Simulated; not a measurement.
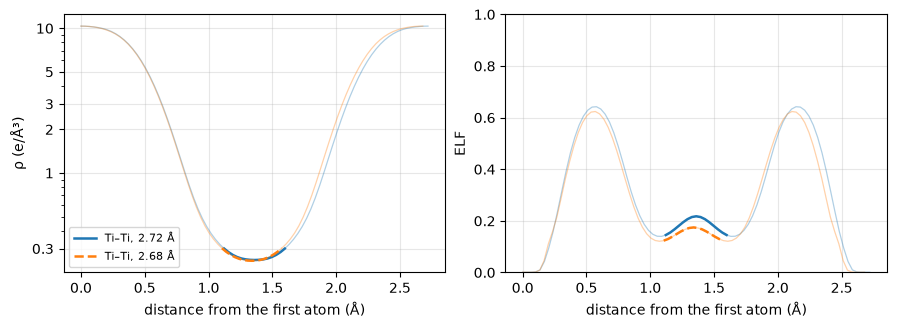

Figure. Ti. Valence charge density (pseudo) and electron localisation function along straight lines between neighbouring atoms. Thin, pale parts lie inside the atomic spheres.

Space group P6₃/mmc; computed pressure about 30 GPa in this cell; computed without spin polarisation.

These are results of DFT, PBEsol, PAW with the program's default frozen-core files, scalar-relativistic; relaxation of cell and atoms, not measurements.

Core electrons are frozen (PAW), and the valence fields are smoothed inside the atomic spheres.

```
Ti
1.0
     2.72020    0.00000    0.00000
    -1.36010    2.35576    0.00000
     0.00000    0.00000    4.34211
Ti
2
Direct
  0.33333 0.66667 0.25000
  0.66667 0.33333 0.75000
```

> Compare the contacts.

Ti–Ti (2.72 Å): ρ is about 0.25 e/Å³ halfway; the ELF is about 0.20 at the midpoint; no shared electron pair shows on this line.
Ti–Ti (2.68 Å): ρ is about 0.25 e/Å³ halfway; the ELF is about 0.15 at the midpoint; no shared electron pair shows on this line.

The PBEsol relaxation behind this (2 atoms in its input) took 16 s on one thread of Intel Xeon 6975P-C (Granite Rapids), with a peak memory of 0.47 GiB. The host was shared, so the time is rough. The program was a development build.
